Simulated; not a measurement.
**CH$_{6}$Cl$_{2}$Si$_{2}$: single-point calculation**

CH$_{6}$Cl$_{2}$Si$_{2}$, computed with RKS B3LYP-D4/def2-TZVPP.

The geometry comes from this level: PBE0-D4/def2-TZVP.

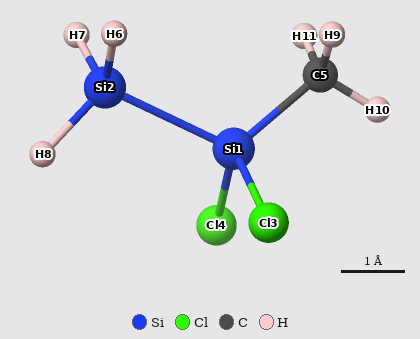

Fig. 1: The structure as given in the input (ball-and-stick view, seen at a tilt; atoms are numbered from 1 in the order of the input). Bond lengths as drawn: Cl–Si 2.06 Å, C–H 1.09 Å, C–Si 1.85 Å, H–Si 1.48 to 1.49 Å and Si–Si 2.34 Å.

Input
```yaml
crystal:
  periodic: [false, false, false]
  atoms:
    - {symbol: Si, position_ang: [-0.294434, -0.059946, -1.021986]}
    - {symbol: Si, position_ang: [0.775131, -1.639346, 0.327933]}
    - {symbol: Cl, position_ang: [-0.331428, -0.794435, -2.947207]}
    - {symbol: Cl, position_ang: [-2.241517, 0.115089, -0.369664]}
    - {symbol: C, position_ang: [0.471040, 1.628539, -1.050179]}
    - {symbol: H, position_ang: [2.173868, -1.828193, -0.141076]}
    - {symbol: H, position_ang: [0.793529, -1.158884, 1.735407]}
    - {symbol: H, position_ang: [0.041818, -2.927780, 0.248159]}
    - {symbol: H, position_ang: [1.498226, 1.571281, -1.417786]}
    - {symbol: H, position_ang: [-0.099584, 2.288825, -1.706923]}
    - {symbol: H, position_ang: [0.478981, 2.056037, -0.044837]}
basis:
  gaussian: {orbitals: def2-TZVPP}
hamiltonian: {xc: {name: B3LYP}, dispersion: d4}
```

Hardware: 4 CPU threads, shared host.

Run as:
```bash
dft run in.yaml --threads 4 --pin off --events-out ev --progress --plain --max-ram 66560MiB --backend cpu
```

The program's output
```
Functional definition: B3LYP
  name "B3LYP"
  cite "Stephens, Devlin, Chabalowski & Frisch, J. Phys. Chem. 98, 11623 (1994) doi:10.1021/j100096a001"
  cite "Becke, Phys. Rev. A 38, 3098 (1988) doi:10.1103/PhysRevA.38.3098"
  cite "Lee, Yang & Parr, Phys. Rev. B 37, 785 (1988) doi:10.1103/PhysRevB.37.785"
  cite "Vosko, Wilk & Nusair, Can. J. Phys. 58, 1200 (1980) doi:10.1139/p80-159"
  parameter a0 = 0.2
  parameter ax = 0.72
  parameter ac = 0.81
  exchange = (1 - a0 - ax)*slater_x + ax*b88_x + a0*exact_x
  correlation = (1 - ac)*vwn_rpa_c + ac*lyp_c
1742 factors; their error is unknown
mean field evaluation 1: about -41935.7059 eV, gradient 5.5e1 eV
mean field evaluation 2: about -41932.1384 eV, gradient 6.1e1 eV
mean field evaluation 4: about -41942.3429 eV, gradient 3.5e0 eV
mean field evaluation 8: about -41942.3654 eV, gradient 3.6e-2 eV
mean field evaluation 16: about -41942.4270 eV, gradient 6.1e-5 eV
mean field -41942.42700363 eV, -1541.3557627853 hartree, gradient 6.1e-5 eV, S^2 0.000000; 0 other end points of the search recorded, 0 dependent functions left out
reference -41942.42732759 eV, -1541.3557746904 hartree; 37, 37 occupied and 246, 246 virtual orbitals, 1742 factors
Total energy: -41942.98162819 eV, -1541.3761448621 hartree
```

Key numbers

- outcome: converged
- total energy: −41942.9816 eV
- mean-field energy: −41942.4273 eV
- dispersion energy: −0.5543 eV
- SCF solution under orbital rotations: stable
- wall time: 3.5 s (CPU time 13 s)
- peak memory: 0.78 GiB

Hardware used: 4 threads of AMD EPYC 7R13. The machine was shared with other jobs. The program was a development build.
